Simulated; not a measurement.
# AlAs: how the functional changes the phonons

AlAs, cubic, space group F4̄3m (No. 216). Each set was computed in Quantum ESPRESSO at the lattice constants that its functional gives at zero pressure. All runs share their settings: phonons from the forces in 3 × 3 × 3 supercells with displaced atoms (a plane-wave cutoff of 544 eV and 6 × 6 × 6 k-points for the unit cell).

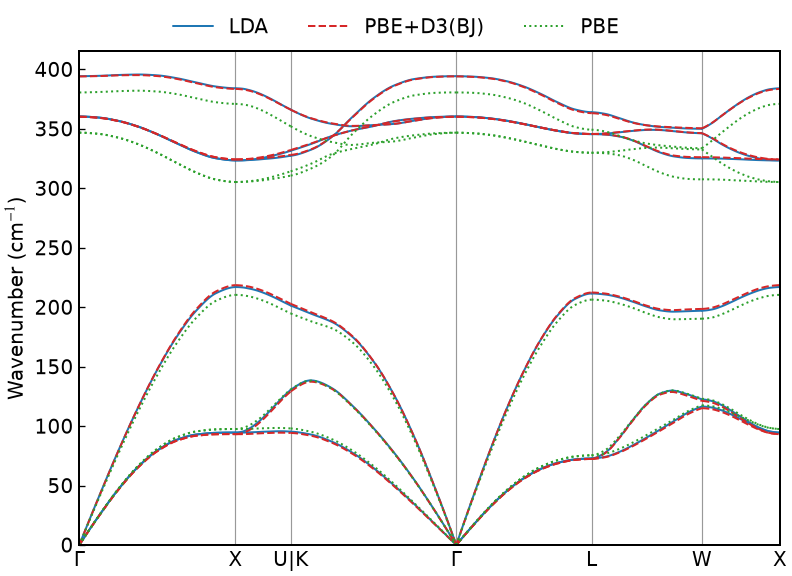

| functional | lattice constants | highest frequency on the path |
| --- | --- | --- |
| LDA | a = 5.636 Å | 396 cm⁻¹ |
| PBE+D3(BJ) | a = 5.670 Å | 395 cm⁻¹ |
| PBE | a = 5.734 Å | 382 cm⁻¹ |

LDA has the smallest cell and the highest top frequency, PBE the largest cell and the lowest: 5.3 % more volume goes with a top frequency 3.4 % lower.

Wall times in the study that this comes from, which may hold more runs than are used here (AlAs, cutoff 40 Ry), on shared hosts:

| program | run | level | atoms | k-mesh | supercell | hardware | runs | wall time |
| --- | --- | --- | --- | --- | --- | --- | --- | --- |
| Quantum ESPRESSO's pw.x | SCF | LDA | 2 | 6×6×6 to 8×8×8 | – | 8 MPI ranks of Arm Neoverse V2 | 2 | 1.3 to 1.7 s each |
| Quantum ESPRESSO's pw.x | cell relaxation | LDA | 2 | 8×8×8 | – | 8 MPI ranks of Arm Neoverse V2 | 1 | 4.7 s |
| Quantum ESPRESSO's ph.x | phonons by linear response | LDA | 2 | 8×8×8 | – | 8 MPI ranks of Arm Neoverse V2 | 1 | 15 s |
| Quantum ESPRESSO's pw.x | SCF | LDA | 54 in the unit cell | 2×2×2 | 3×3×3 | 4 MPI ranks of Arm Neoverse V2 | 1 | 13 min |
| Quantum ESPRESSO's pw.x | SCF | PBE+D3(BJ) | 2 | 6×6×6 to 8×8×8 | – | 4 MPI ranks of Arm Neoverse N1 | 2 | 2.8 to 4.3 s each |
| Quantum ESPRESSO's pw.x | cell relaxation | PBE+D3(BJ) | 2 | 8×8×8 | – | 4 MPI ranks of Arm Neoverse N1 | 1 | 14 s |
| Quantum ESPRESSO's d3hess.x | Hessian of the dispersion term | PBE+D3(BJ) | 2 | 8×8×8 | – | 1 thread of Arm Neoverse N1 | 1 | 2.5 s |
| Quantum ESPRESSO's ph.x | phonons by linear response | PBE+D3(BJ) | 2 | 8×8×8 | – | 4 MPI ranks of Arm Neoverse N1 | 1 | 47 s |
| Quantum ESPRESSO's pw.x | SCF | PBE+D3(BJ) | 54 in the unit cell | 2×2×2 | 3×3×3 | 2 MPI ranks of Arm Neoverse N1 | 2 | 39 to 40 min each |
| Quantum ESPRESSO's pw.x | SCF | PBE | 2 | 6×6×6 to 8×8×8 | – | 8 MPI ranks of Arm Neoverse V2 | 2 | 1.4 to 2.2 s each |
| Quantum ESPRESSO's pw.x | cell relaxation | PBE | 2 | 8×8×8 | – | 8 MPI ranks of Arm Neoverse V2 | 1 | 5.8 s |
| Quantum ESPRESSO's ph.x | phonons by linear response | PBE | 2 | 8×8×8 | – | 8 MPI ranks of Arm Neoverse V2 | 1 | 17 s |
| Quantum ESPRESSO's pw.x | SCF | PBE | 54 in the unit cell | 2×2×2 | 3×3×3 | 4 MPI ranks of Arm Neoverse V2 | 1 | 14 min |

Each time is that of one step. Some steps read the files of earlier runs, which need not all be listed here.

[This study's Quantum ESPRESSO runs used version 7.5.]
